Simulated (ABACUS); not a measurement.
**Ir: band-structure run**

System: Ir (Fm-3m, 1 atom in the cell).
Method: Kohn-Sham DFT of a periodic cell, rPW86PBE, unnamed-code NC PBE, no spin polarisation (ABACUS 3.10.1).

The structure derives from an entry of the Crystallography Open Database. It belongs to a series of runs on one base structure; here: bands on the converged density.

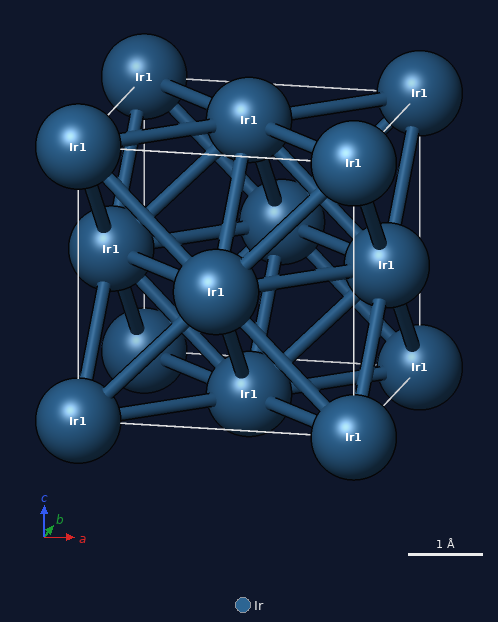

Fig. 1: The structure as given in the input (ball-and-stick view of the cell 4 times as large as that of the calculation, set on its symmetry axes, seen slightly off an axis; atoms are numbered from 1 in the order of the input). Near neighbours in the crystal (not all of them lie inside the picture): Ir has 12 Ir at 2.71 Å.

**Input file**
```
INPUT_PARAMETERS
suffix              Ir
calculation         nscf
basis_type          pw
pseudo_dir          ./
symmetry            -1
dft_functional      GGA_X_RPW86+GGA_C_PBE
ecutwfc             68.0
pseudo_rcut         10
nspin               1
nbands              19
ks_solver           dav
smearing_method     fd
smearing_sigma      0.00367493
scf_thr             1e-08
scf_nmax            100
mixing_type         broyden
mixing_beta         0.7
init_chg            file
pw_diag_thr         1e-07
out_band            1
kpar                4
```

**File STRU**
```
ATOMIC_SPECIES
Ir 192.2170 Ir.upf

LATTICE_CONSTANT
1.8897261246

LATTICE_VECTORS
0.0000000000 1.9156000000 1.9156000000
1.9156000000 0.0000000000 1.9156000000
1.9156000000 1.9156000000 0.0000000000

ATOMIC_POSITIONS
Direct

Ir
0.0
1
0.0000000000 0.0000000000 0.0000000000 1 1 1
```

**File KPT**
```
K_POINTS
12
Line
0.00000000 0.00000000 0.00000000 10 // G
0.50000000 0.00000000 0.50000000 10 // X
0.50000000 0.25000000 0.75000000 10 // W
0.37500000 0.37500000 0.75000000 10 // K
0.00000000 0.00000000 0.00000000 10 // G
0.50000000 0.50000000 0.50000000 10 // L
0.62500000 0.25000000 0.62500000 10 // U
0.50000000 0.25000000 0.75000000 10 // W
0.50000000 0.50000000 0.50000000 10 // L
0.37500000 0.37500000 0.75000000 1 // K
0.62500000 0.25000000 0.62500000 10 // U
0.50000000 0.00000000 0.50000000 1 // X
```

Hardware: 4 threads of Intel Xeon (Granite Rapids), 64 GiB of memory available, shared host.

Launched with:
```bash
OMP_NUM_THREADS=1 mpirun -np 4 abacus > log
```

**What the program printed**
```
ABACUS v3.10.1

               Atomic-orbital Based Ab-initio Computation at UStc

 ------------------------------------------------------------------------------------

 READING GENERAL INFORMATION
                           global_out_dir = OUT.Ir/
                           global_in_card = INPUT
                               pseudo_dir = ./
                              orbital_dir =
                                    DSIZE = 4
                                    GSIZE = 1

 READING UNITCELL INFORMATION
                                    ntype = 1
                  lattice constant (Bohr) = 1.88973
              lattice constant (Angstrom) = 1

 READING ATOM TYPE 1
                               atom label = Ir
                      L=0, number of zeta = 1
                      L=1, number of zeta = 1
                      L=2, number of zeta = 1
             number of atom for this type = 1

                        TOTAL ATOM NUMBER = 1
DIRECT COORDINATES
    atom                   x                   y                   z     mag                  vx                  vy                  vz
taud_Ir1            0.0000000000        0.0000000000        0.0000000000  0.0000        0.0000000000        0.0000000000        0.0000000000

                          Volume (Bohr^3) = 94.8727
                             Volume (A^3) = 14.0587

 Lattice vectors: (Cartesian coordinate: in unit of a_0)
                   +0             +1.9156             +1.9156
              +1.9156                  +0             +1.9156
              +1.9156             +1.9156                  +0
 Reciprocal vectors: (Cartesian coordinate: in unit of 2 pi/a_0)
            -0.261015           +0.261015           +0.261015
            +0.261015           -0.261015           +0.261015
            +0.261015           +0.261015           -0.261015
 The esolver type has been set to : ksdft_pw

                PAO radial cut off (Bohr) = 10

 Read in pseudopotential file is Ir.upf
                     pseudopotential type = NC
          exchange-correlation functional = PBE
                 nonlocal core correction = 1
                        valence electrons = 17
                                     lmax = 3
                           number of zeta = 4
                     number of projectors = 8
                           L of projector = 0
                           L of projector = 0
                           L of projector = 1
                           L of projector = 1
                           L of projector = 2
                           L of projector = 2
                           L of projector = 3
                           L of projector = 3
 XC functional updated to : GGA_X_RPW86+GGA_C_PBE
          exchange-correlation functional = GGA_X_RPW86+GGA_C_PBE
     initial pseudo atomic orbital number = 10

 SETUP THE ELECTRONS NUMBER
            electron number of element Ir = 17
      total electron number of element Ir = 17
            AUTOSET number of electrons:  = 17
                           occupied bands = 9
                                   NBANDS = 19
                                   NLOCAL = 9

%%%%%%%%%%%%%%%%%%%%%%%%%%%%%%%%%%%%%%%%%%%%%%%%%%%%%%%%%%%%%%%%%%%%%%%%%%%%%%%%%%%%%%%%%%%%%%%%%%%%%%%%%%
 Warning: the number of valence electrons in pseudopotential > 9 for Ir: [Xe] 4f14 5d7 6s2
 Pseudopotentials with additional electrons can yield (more) accurate outcomes, but may be less efficient.
 If you're confident that your chosen pseudopotential is appropriate, you can safely ignore this warning.
%%%%%%%%%%%%%%%%%%%%%%%%%%%%%%%%%%%%%%%%%%%%%%%%%%%%%%%%%%%%%%%%%%%%%%%%%%%%%%%%%%%%%%%%%%%%%%%%%%%%%%%%%%

 SETUP THE PLANE WAVE BASIS
 energy cutoff for charge/potential (unit:Ry) = 272
            fft grid for charge/potential = [ 27, 27, 27 ]
                        fft grid division = [ 1, 1, 1 ]
        big fft grid for charge/potential = [ 27, 27, 27 ]
                                     nbxx = 19683
                                     nrxx = 19683

 SETUP PLANE WAVES FOR CHARGE/POTENTIAL
                    number of plane waves = 7239
                         number of sticks = 499

 PARALLEL PW FOR CHARGE/POTENTIAL
     PROC   COLUMNS(POT)             PW
        1            499           7239
 --------------- sum -------------------
        1            499           7239
                            number of |g| = 123
                                  max |g| = 24.5263
                                  min |g| = 0

----------- Double Check Mixing Parameters Begin ------------
mixing_type: broyden
mixing_beta: 0.7
mixing_gg0: 1
mixing_gg0_min: 0.1
mixing_ndim: 8
----------- Double Check Mixing Parameters End ------------

 SETUP K-POINTS
                                    nspin = 1
                                   nkstot = 102
K-POINTS DIRECT COORDINATES
 KPOINTS    DIRECT_X    DIRECT_Y    DIRECT_Z  WEIGHT
       1  0.00000000  0.00000000  0.00000000  1.0000
       2  0.05000000  0.00000000  0.05000000  1.0000
       3  0.10000000  0.00000000  0.10000000  1.0000
       4  0.15000000  0.00000000  0.15000000  1.0000
       5  0.20000000  0.00000000  0.20000000  1.0000
       6  0.25000000  0.00000000  0.25000000  1.0000
       7  0.30000000  0.00000000  0.30000000  1.0000
       8  0.35000000  0.00000000  0.35000000  1.0000
       9  0.40000000  0.00000000  0.40000000  1.0000
      10  0.45000000  0.00000000  0.45000000  1.0000
      11  0.50000000  0.00000000  0.50000000  1.0000
      12  0.50000000  0.02500000  0.52500000  1.0000
      13  0.50000000  0.05000000  0.55000000  1.0000
      14  0.50000000  0.07500000  0.57500000  1.0000
      15  0.50000000  0.10000000  0.60000000  1.0000
      16  0.50000000  0.12500000  0.62500000  1.0000
      17  0.50000000  0.15000000  0.65000000  1.0000
      18  0.50000000  0.17500000  0.67500000  1.0000
      19  0.50000000  0.20000000  0.70000000  1.0000
      20  0.50000000  0.22500000  0.72500000  1.0000
      21  0.50000000  0.25000000  0.75000000  1.0000
      22  0.48750000  0.26250000  0.75000000  1.0000
      23  0.47500000  0.27500000  0.75000000  1.0000
      24  0.46250000  0.28750000  0.75000000  1.0000
      25  0.45000000  0.30000000  0.75000000  1.0000
      26  0.43750000  0.31250000  0.75000000  1.0000
      27  0.42500000  0.32500000  0.75000000  1.0000
      28  0.41250000  0.33750000  0.75000000  1.0000
      29  0.40000000  0.35000000  0.75000000  1.0000
      30  0.38750000  0.36250000  0.75000000  1.0000
[... 72 further k points ...]

           k-point number in this process = 26
       minimum distributed K point number = 25

[... K-POINTS CARTESIAN COORDINATES: 26 rows ...]

[... K-POINTS DIRECT COORDINATES: 26 rows ...]

 SETUP PLANE WAVES FOR WAVE FUNCTIONS
     energy cutoff for wavefunc (unit:Ry) = 68
              fft grid for wave functions = [ 27, 27, 27 ]
                    number of plane waves = 1243
                         number of sticks = 151

 PARALLEL PW FOR WAVE FUNCTIONS
     PROC   COLUMNS(POT)             PW
        1            151           1243
 --------------- sum -------------------
        1            151           1243

 SETUP NONLOCAL PSEUDOPOTENTIALS IN PLANE WAVE BASIS
 Ir non-local projectors:
 projector 1 L=0
 projector 2 L=0
 projector 3 L=1
 projector 4 L=1
 projector 5 L=2
 projector 6 L=2
 projector 7 L=3
 projector 8 L=3
      TOTAL NUMBER OF NONLOCAL PROJECTORS = 32

 Init Non-Local PseudoPotential table :
 Init Non-Local-Pseudopotential done.

                                     npwx = 934

 Make real space PAO into reciprocal space.
       max mesh points in Pseudopotential = 1001
     dq(describe PAO in reciprocal space) = 0.01
                                    max q = 994

 number of pseudo atomic orbitals for Ir is 4
WARNING: norm of atomic wavefunction # 4 of atomic type Ir is 0.999964, renormalized

 -------------------------------------------
 NONSELF-CONSISTENT
 -------------------------------------------
                                 init_chg = file
 try to read charge from file
 Read in the charge density: OUT.Ir//Ir-CHARGE-DENSITY.restart

 PW ALGORITHM --------------- ION=   1  ELEC=   1--------------------------------
 k(1/102) Iter steps (avg)=14 threshold=1e-07
 k(2/102) Iter steps (avg)=16 threshold=1e-07
 k(3/102) Iter steps (avg)=12 threshold=1e-07
 k(4/102) Iter steps (avg)=14 threshold=1e-07
 k(5/102) Iter steps (avg)=15 threshold=1e-07
 k(6/102) Iter steps (avg)=16 threshold=1e-07
 k(7/102) Iter steps (avg)=15 threshold=1e-07
 k(8/102) Iter steps (avg)=15 threshold=1e-07
 k(9/102) Iter steps (avg)=19 threshold=1e-07
 k(10/102) Iter steps (avg)=16 threshold=1e-07
 k(11/102) Iter steps (avg)=17 threshold=1e-07
 k(12/102) Iter steps (avg)=20 threshold=1e-07
 k(13/102) Iter steps (avg)=20 threshold=1e-07
 k(14/102) Iter steps (avg)=19 threshold=1e-07
 k(15/102) Iter steps (avg)=21 threshold=1e-07
 k(16/102) Iter steps (avg)=21 threshold=1e-07
 k(17/102) Iter steps (avg)=21 threshold=1e-07
 k(18/102) Iter steps (avg)=20 threshold=1e-07
 k(19/102) Iter steps (avg)=20 threshold=1e-07
 k(20/102) Iter steps (avg)=18 threshold=1e-07
 k(21/102) Iter steps (avg)=16 threshold=1e-07
 k(22/102) Iter steps (avg)=18 threshold=1e-07
 k(23/102) Iter steps (avg)=17 threshold=1e-07
 k(24/102) Iter steps (avg)=17 threshold=1e-07
 k(25/102) Iter steps (avg)=17 threshold=1e-07
 k(26/102) Iter steps (avg)=17 threshold=1e-07
[... levels at 26 k points of this process ...]

 Density error is 0.00000000000
                          Error Threshold = 1.00000000000e-07
----------------------------------------------------------
     Energy           Rydberg                 eV
----------------------------------------------------------
 E_KohnSham     -264.2471450593      -3595.2668530389
 E_KS(sigma->0) -264.2464711756      -3595.2576843804
 E_Harris       -264.2471450593      -3595.2668530389
 E_band         -5.2160982828        -70.9686579744
 E_one_elec     -31.3333203727       -426.3116943276
 E_Hartree      28.9667973389        394.1134966200
 E_xc           -78.8626978147       -1072.9820499321
 E_Ewald        -183.0165764434      -2490.0682680822
 E_entropy(-TS) -0.0013477675        -0.0183373169
 E_descf        0.0000000000         0.0000000000
 E_exx          0.0000000000         0.0000000000
 E_Fermi        1.9928778658         27.1144943925
----------------------------------------------------------

 charge density convergence is achieved
 final etot is -3595.2668530 eV
 EFERMI = 27.114494392 eV

 STATE ENERGY(eV) AND OCCUPATIONS    NSPIN == 1
 1/26 kpoint (Cartesian) = 0.0000 0.0000 0.0000 (893 pws)
       1       -66.5469      0.0196078
       2       -22.9059      0.0196078
       3       -22.9059      0.0196078
       4       -22.9059      0.0196078
       5        15.2990      0.0196078
       6        22.5512      0.0196078
       7        22.5512      0.0196078
       8        22.5512      0.0196078
       9        25.2436      0.0196078
      10        25.2436      0.0196078
      11        40.0210        0.00000
      12        45.6199        0.00000
      13        45.6199        0.00000
      14        45.6199        0.00000
      15        51.1921        0.00000
      16        60.4743        0.00000
      17        60.4743        0.00000
      18        60.4743        0.00000
      19        63.6851        0.00000

 2/26 kpoint (Cartesian) = 0.0000 0.026101 0.0000 (901 pws)
       1       -66.5447      0.0196078
       2       -22.9260      0.0196078
       3       -22.9134      0.0196078
       4       -22.9134      0.0196078
       5        15.4499      0.0196078
       6        22.4334      0.0196078
       7        22.6355      0.0196078
       8        22.6355      0.0196078
       9        25.1088      0.0196078
      10        25.2878      0.0196078
      11        40.2861        0.00000
      12        45.2288        0.00000
      13        45.7010        0.00000
      14        45.7010        0.00000
      15        52.0936        0.00000
      16        58.9273        0.00000
      17        58.9273        0.00000
      18        60.5264        0.00000
      19        62.2585        0.00000

 3/26 kpoint (Cartesian) = 0.0000 0.052203 0.0000 (901 pws)
       1       -66.5383      0.0196078
       2       -22.9838      0.0196078
       3       -22.9349      0.0196078
       4       -22.9349      0.0196078
       5        15.8916      0.0196078
       6        22.1062      0.0196078
       7        22.8870      0.0196078
       8        22.8870      0.0196078
       9        24.7329      0.0196078
      10        25.4176      0.0196078
      11        41.0504        0.00000
      12        44.5583        0.00000
      13        45.8935        0.00000
      14        45.8935        0.00000
      15        54.2615        0.00000
      16        56.5606        0.00000
      17        56.5606        0.00000
      18        59.3573        0.00000
      19        60.6821        0.00000

 4/26 kpoint (Cartesian) = 0.0000 0.078304 0.0000 (897 pws)
       1       -66.5283      0.0196078
       2       -23.0726      0.0196078
       3       -22.9684      0.0196078
       4       -22.9684      0.0196078
       5        16.5859      0.0196078
       6        21.6343      0.0196078
       7        23.3006      0.0196078
       8        23.3006      0.0196078
       9        24.2020      0.0196078
      10        25.6247      0.0196078
      11        42.2342        0.00000
      12        44.1019        0.00000
      13        46.0012        0.00000
      14        46.0012        0.00000
      15        54.5139        0.00000
      16        54.5139        0.00000
      17        55.9980        0.00000
      18        57.1986        0.00000
      19        60.9403        0.00000

 5/26 kpoint (Cartesian) = 0.0000 0.10441 0.0000 (889 pws)
       1       -66.5157      0.0196078
       2       -23.1823      0.0196078
       3       -23.0105      0.0196078
       4       -23.0105      0.0196078
       5        17.4472      0.0196078
       6        21.0925      0.0196078
       7        23.6672      0.0196078
       8        23.8670      0.0196078
       9        23.8670      0.0196078
      10        25.8945      0.0196078
      11        43.7338        0.00000
      12        43.9716        0.00000
      13        45.6164        0.00000
      14        45.6164        0.00000
      15        52.7339        0.00000
      16        53.3580        0.00000
      17        53.3580        0.00000
      18        60.4069        0.00000
      19        61.3005        0.00000

 6/26 kpoint (Cartesian) = 0.0000 0.13051 0.0000 (902 pws)
       1       -66.5018      0.0196078
       2       -23.3013      0.0196078
       3       -23.0569      0.0196078
       4       -23.0569      0.0196078
       5        18.2918      0.0196078
       6        20.5466      0.0196078
       7        23.3757      0.0196078
       8        24.5697      0.0196078
       9        24.5697      0.0196078
      10        26.2064      0.0196078
      11        44.0825        0.00000
      12        44.4472        0.00000
      13        44.4472        0.00000
      14        45.4353        0.00000
      15        49.5818        0.00000
      16        53.4515        0.00000
      17        53.4515        0.00000
      18        59.7508        0.00000
      19        61.7649        0.00000

[... levels at 20 further k points ...]

 --------------------------------------------
 !FINAL_ETOT_IS -3595.266853038901 eV
 --------------------------------------------

 Output bands in file: OUT.Ir/BANDS_1.dat
```

**Summary**

| quantity | value |
| --- | --- |
| outcome | converged |
| space group (tolerance 0.01 Å) | Fm-3m (225) |
| electrons treated | 17 |
| Fermi energy of the self-consistent step | 26.532 eV |
| wall time | 2.3 s (CPU time 8.6 s) |
| peak memory | 0.36 GiB |

**Notes**

Spin–orbit coupling is left out, which matters for Ir.
